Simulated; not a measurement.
# Phonon-limited resistivity of BaAs2Ru2 (I4/mmm), part 2 of 4

Wanted: the electron–phonon coupling λ, α²F(ω) and the phonon-limited resistivity of BaAs2Ru2 (I4/mmm), on meshes from cheap to dear.

DFT PBEsol, scalar-relativistic, plane waves, PAW.

So far. Step 2 (Relaxing cell and atoms): The largest force is now 4.0e-5 eV/Å and the largest stress component 0.0031 GPa. Step 3 (Tight relaxation): The largest force is now 1.2e-5 eV/Å and the largest stress component 0.0059 GPa, small enough for phonons. The relaxed cell has a = 4.144, c = 12.048 Å (conventional setting).

**4. Electron–phonon run: q 3×3×3, k 9×9×9, scattering 16×16×16**

Phonons, couplings and the Boltzmann equation in one run.

Input file input.yaml:

```yaml
crystal:
  lattice:
    - [-2.0717555443, 2.0717555443, 6.0239711734]
    - [2.0717555443, -2.0717555443, 6.0239711734]
    - [2.0717555443, 2.0717555443, -6.0239711734]
  atoms:
    - { symbol: Ba, position: [0.0, 0.0, 0.0] }
    - { symbol: As, position: [0.6480431128, 0.6480431128, 0.0] }
    - { symbol: As, position: [0.3519568872, 0.3519568872, 0.0] }
    - { symbol: Ru, position: [0.75, 0.25, 0.5] }
    - { symbol: Ru, position: [0.25, 0.75, 0.5] }
kpoints:
  mp_grid: { grid: [9, 9, 9] }
hamiltonian:
  xc: pbesol
scf:
  occupations: { method: methfessel_paxton, width: 0.2 }
output:
  eigenvalues: true
phonons:
  method: dfpt
  qmesh: [3, 3, 3]
  temperatures: { t_max: 1000, t_step: 50 }
  qpath:
    path:
      - [0.0, 0.0, 0.0]
      - [0.0, 0.0, 0.5]
      - [0.25, 0.25, 0.25]
      - [0.0, 0.5, 0.0]
      - [0.0, 0.0, 0.0]
      - [0.5, 0.5, -0.5]
    npoints: 6
  electrical_resistivity:
    mesh: [16, 16, 16]
    temperatures: [20.0, 50.0, 80.0, 100.0, 150.0, 200.0, 273.0, 300.0, 400.0, 500.0, 600.0, 800.0]
  superconductivity: { mesh: [16, 16, 16] }
```

Started as:

```sh
> dft run input.yaml --threads 16 --pin off --max-ram 61440MiB --backend cuda --events-out ev --progress --plain --runs-dir out
```

Numbers of over 12 decimals in the logs are rounded to 6 here.

Log:

```text
Warning: phonons: the dynamical matrix that this run interpolates holds no multipole term above the dipole-dipole one, and a site of this crystal is no centre of inversion, so its interpolated transverse optical and acoustic branches and sound speeds can stay off near Gamma, and the density of states and the thermodynamics with them. What a run solves at a wave vector of phonons.qpoints, Gamma apart, where the deck admits one, is free of this, and under fd what a larger phonons.supercell samples
[...]
Crystal: 5 atoms, lattice volume = 103.424 Å³
Basis set: ecut = 420 eV, 2009 PW (Γ), exchange–correlation on 90×90×90 points (8 copies of the dense FFT grid, shifted against one another)
Bands: 44, of which v1, the nominal top of the filled ones, is band 36 counted from 1 (35 counted from 0)
Symmetry: 16 space group operations
k-points: 75 of 729
[...]
SCF iter   1: F=—  HF=-27125.158524 eV  |F-HF|=—  |Δ(HF+E_count)|=         —  Δρ=4.80e-3  dr2=3.04e-2  ethr=1.77e-3  ⟨swp⟩=7.7  Hψ=13616  notcnv=0
[...]
SCF iter   2: F=—  HF=-27125.152572 eV  |F-HF|=—  |Δ(HF+E_count)|=   5.95e-3  S|Δr|=    0.00e0  Δρ=2.62e-3  dr2=1.23e-2  ethr=4.22e-5  ⟨swp⟩=2.6  Hψ=6301  notcnv=0
[...]
SCF iter  11: F=-27125.148930 eV  HF=-27125.148930 eV  |F-HF|=3.64e-12  |Δ(HF+E_count)|=  3.64e-12  S|Δr|=    0.00e0  Δρ=5.58e-8  dr2=2.34e-12  ethr=1.00e-12  ⟨swp⟩=12.0  Hψ=18663  notcnv=0
SCF 1 converged in 11 iterations: F = -27125.148930 eV  dr2 = 2.34e-12
[...]
iter 1 solved again at ethr=1.13e-6 eV; its pass at ethr=3.10e-3 eV (dr2=8.16e-4 eV) is discarded
SCF iter   1: F=—  HF=-27125.148774 eV  |F-HF|=—  |Δ(HF+E_count)|=         —  Δρ=2.65e-6  dr2=4.74e-9  ethr=1.13e-6  ⟨swp⟩=2.9  Hψ=21512  notcnv=0
[...]
SCF 2 converged in 9 iterations: F = -27125.148930 eV  dr2 = 6.45e-12
[...]
SCF 3 converged in 11 iterations: F = -27125.148930 eV  dr2 = 2.35e-12
[...]
SCF converged after 11 iterations
[...]
mean free path at 50 K (of a tensor a third of its trace): 163 nm by what each carries, 142 by the Fermi surface alone
  Hall coefficient in a weak field at 50 K (a third of the trace): 2.466e-10 m³/C (as a tensor it moves by 1.6 % between the two finest meshes); by each state's relaxation time: 2.128e-10 m³/C; by a constant relaxation time: 4.798e-11 m³/C
[...]
the resistivity times a path that all electrons share, by the Fermi surface of the deck's mesh alone (a third of the trace): 2.653e-15 Ω·m²
  not converged in the mesh (λ_tr; the resistivity at 20 K by 3.29 %; the resistivity at 50 K by 5.79 %; the resistivity at 80 K by 6.05 %; the resistivity at 100 K by 5.99 %; the resistivity at 150 K by 5.61 %; the resistivity at 200 K by 5.14 %; the resistivity at 273 K by 4.47 %; the resistivity at 300 K by 4.24 %; the resistivity at 400 K by 3.49 %; the resistivity at 500 K by 2.89 %; the resistivity at 600 K by  [...]
  vibrations of 27 cells: unjudged by the run; compare a larger repeat
  the changes of the potential over all sites missed a rigid shift's by 0.00 % (the site terms' by 0.29 %)
  at the force constants' own smearing the fine mesh and the k-points of their solves give squared frequencies that differ by 2.2 % of the larger at the most, at (0.3333, 0.3333, -0.3333)
--- Superconductivity: potentials and phonons of a 3×3×3 supercell ---
           mesh         λ    ħω_log (meV)  μ* declared at (meV)
       16×16×16    0.2139          13.826               18.244
          8×8×8    0.2141          13.989               18.345
          4×4×4    0.2037          13.704               17.990
  λ by the species' shares of the modes' patterns: Ba 0.0522, As 0.0769, Ru 0.0848
  with the Fermi level up to 35.7 meV (the hardest mode) off, states and modes as they are: density of states 0.7885 to 0.8271 /eV of one spin and cell, λ 0.2120 to 0.2148
  transition temperature on the deck's mesh (K), isotropic and anisotropic, restricted to the Fermi surface (FSR) and over the full bandwidth (FBW), and the last with the density of states resolved in a narrower window:
        μ*   McMillan   Allen–Dynes      iso. FSR      iso. FBW    aniso. FSR    aniso. FBW  narrow window
      0.08      0.005         0.005    none_found    none_found    none_found    none_found     none_found
      0.10      0.000         0.000    none_found    none_found    none_found    none_found     none_found
      0.12      0.000         0.000    none_found    none_found    none_found    none_found     none_found
      0.13      0.000         0.000    none_found    none_found    none_found    none_found     none_found
      0.14      0.000         0.000    none_found    none_found    none_found    none_found     none_found
      0.16      0.000         0.000    none_found    none_found    none_found    none_found     none_found
      0.20          -             -    none_found    none_found    none_found    none_found     none_found
  none_found: no transition down to 0.1 K
  isotope coefficients −∂ln Tc/∂ln M under μ* = 0.13, the force constants as they are, of the isotropic transitions restricted to the Fermi surface and over the full bandwidth: Ba - and -, As - and -, Ru - and -
  converged in the mesh: between neighbouring meshes, the two finest first, λ moves by 0.08 % and 4.84 % and the anisotropic transition temperature over the full bandwidth at μ* = 0.13 by nothing (neither mesh has one) and nothing (neither mesh has one); converged means that the two finest part by at most 2.00 % and 5.00 %
  vibrations of 27 cells: unjudged by the run; compare a larger repeat
[...]
```

The job ended after 93 s (1 × NVIDIA GB200 with 16 threads of Arm Neoverse V2, shared host; peak memory 8.4 GiB).

This step gave:

| Quantity | Value |
| --- | --- |
| zero-point energy | 0.1580 eV/cell |
| share of imaginary modes in the plain interpolation between solved wavevectors | 0 |
| highest frequency, solved or plainly interpolated | 287.3 cm⁻¹ |
| mean sound speed | 2.606 km/s |
| Debye temperature elastic | 283 K |
| Debye temperature (second moment) | 350 K |
| resistivity at 300 K | 26.74 μΩ cm, mean of the axes |
| coupling constant λ | 0.2139 |
| density of states at the Fermi level | 0.8103 states/eV a spin and cell |
| log mean phonon energy ħω_log | 13.83 meV |
| transport coupling constant λ_tr | 0.2386, 0.2386, 0.1836 (xx, yy, zz) |
| Drude plasma energy | 3.194, 3.194, 2.644 eV (xx, yy, zz) |
| resistivity times mean free path | 24.37, 24.37, 30.85 × 10⁻¹⁶ Ω m² (xx, yy, zz) |
| second-moment phonon energy ħω₂ | 18.24 meV |

Phonon-limited, linearised Boltzmann equation on a 16x16x16 mesh. The resistivity by temperature; values in μΩ cm:

| temperature (K) | along x | along z |
| --- | --- | --- |
| 20 | 0.0910 | 0.154 |
| 50 | 1.74 | 2.12 |
| 80 | 4.42 | 5.06 |
| 100 | 6.38 | 7.25 |
| 150 | 11.3 | 12.9 |
| 200 | 16.1 | 18.6 |
| 273 | 22.9 | 26.6 |
| 300 | 25.4 | 29.5 |
| 400 | 34.5 | 40.4 |
| 500 | 43.5 | 51.4 |
| 600 | 52.5 | 62.5 |
| 800 | 70.6 | 85.5 |

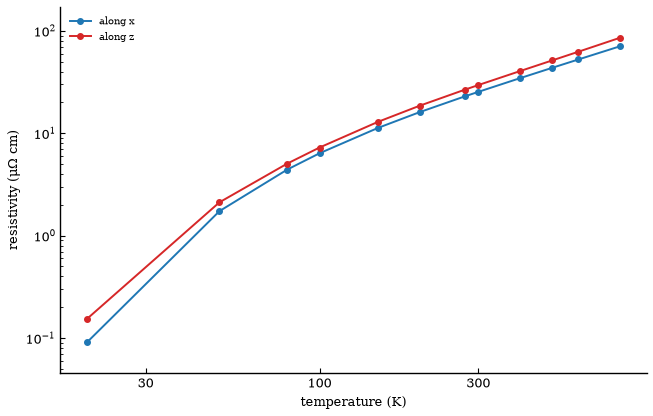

Resistivity, plotted against temperature.

By its own test the run is not converged in the mesh. λ = 0.214 and 26.7 μΩ cm at 300 K.

[end of part 2 of 4]

[Logs are printed without paths, hosts, clocks, repeated set-up lines and the standing remarks that a program may print on its own settings, such as how far it seeks lower states.]

[Hosts, paths, dates, database ids (printed as entryN), source tags and the programs' standing remarks are cut or masked in the printed files.]
